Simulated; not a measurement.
**Atomic calculation for Zr²⁺**

- system: Zr²⁺ (Z = 40, 38 electrons) in the configuration [Kr] 4d2 (high spin).
- method: scalar-relativistic Kohn-Sham, PBE, spin-polarised, spherical densities, point nucleus (the in-house radial solver)

Input:
```
Z 40
configuration [Kr] 4d2 5s0 5p0
relativity scalar-relativistic
functional pbe,pbe
spin polarised
nucleus point
c 137.035999084
```

Energies in input and log are in hartree, lengths in bohr.

Hardware: 1 thread of Arm Neoverse N1, 77 GiB of memory available, shared host.

Launched within a batch (the task file carries these settings):
```bash
python <driver script> task.json out
```

Log:
```
1s      1   1.0000        -655.59843766
2s      1   1.0000         -91.29965144
2p      1   3.0000         -81.47277301
3s      1   1.0000         -15.40824750
3p      1   3.0000         -12.20701067
3d      1   5.0000          -6.95434999
4s      1   1.0000          -2.55162598
4p      1   3.0000          -1.74406478
4d      1   2.0000          -0.65918935
5s      1   0.0000          -0.60499059
5p      1   0.0000          -0.44086348
1s      2   1.0000        -655.59883461
2s      2   1.0000         -91.29349929
2p      2   3.0000         -81.46832420
3s      2   1.0000         -15.40503506
3p      2   3.0000         -12.20345010
3d      2   5.0000          -6.94870678
4s      2   1.0000          -2.51037469
4p      2   3.0000          -1.69559476
4d      2   0.0000          -0.60165408
5s      2   0.0000          -0.55468775
5p      2   0.0000          -0.39134614
Etot -3597.8211300160106
Ekin 3699.3937016687837
Encl -8642.967879640353
Eh 1459.3553118019245
Exc -113.60226384636525
err 5.3052752950569765e-09
it 14
```

Slater integrals of the outer shells (hartree):

```csv
integral,value
"F0(4d,4d)",0.4540
"F2(4d,4d)",0.2271
"F4(4d,4d)",0.1474
"F0(4d,4p)",0.5288
"F2(4d,4p)",0.2502
"G1(4d,4p)",0.3042
"G3(4d,4p)",0.1843
"F0(4d,4s)",0.5467
"G2(4d,4s)",0.2092
"F0(4d,3d)",0.6186
"F2(4d,3d)",0.0968
"F4(4d,3d)",0.0399
"G0(4d,3d)",0.0308
"G2(4d,3d)",0.0337
```

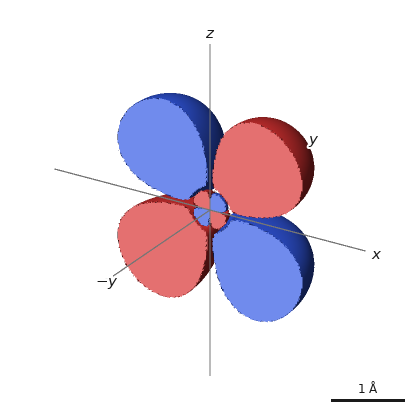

The 4d(xz) orbital of down spin. The surface of constant |ψ| that holds about 85 % of the electron is drawn, red where ψ is positive and blue where it is negative, with the half in front of the xz plane cut away and the cut face painted. The radial function comes from the spherical calculation and is multiplied by a real spherical harmonic; the overall sign is chosen so that the largest lobe of P(r) is positive; at the scalar-relativistic level it is the large component. It has the nodal planes xy and yz and 1 radial node, at r = 0.580 bohr. The outermost maximum of P² lies at 1.55 bohr, ⟨r⟩ = 2.00 bohr, 90 % of the charge lies within 3.16 bohr, and the eigenvalue is −16.4 eV (the orbital is empty).

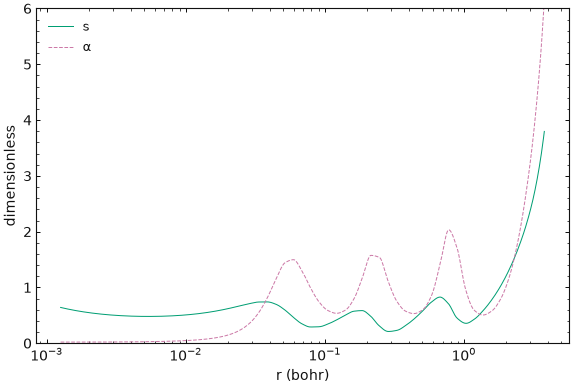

The reduced density gradient s and the kinetic indicator α = (τ − τW)/τunif, the ingredients of GGAs and meta-GGAs. s starts near 0.64 at the inner end, has maxima between the shells at r = 0.039 bohr (0.74), 0.18 bohr (0.59) and 0.67 bohr (0.83), and grows in the tail, to 3.8 at 3.8 bohr. α peaks at r = 0.059 bohr (1.5), 0.21 bohr (1.6) and 0.77 bohr (2.0), where shells overlap, and is small where one s orbital dominates. In the tail α rises again, to 6.2 at the end, as it does where the highest occupied level has l > 0.

Key numbers:

- outcome: converged
- total energy: −3597.8211 hartree
- kinetic energy: 3699.3937 hartree
- electron–nucleus energy: −8642.9679 hartree
- Hartree energy: 1459.3553 hartree
- exchange–correlation energy: −113.602264 hartree
- radius at density 0.001 e/bohr³: 3.63 bohr
- SCF iterations: 14

Cost: the run behind this took 0.27 s (wall time) on one thread of Arm Neoverse N1. The machine was shared with other jobs.
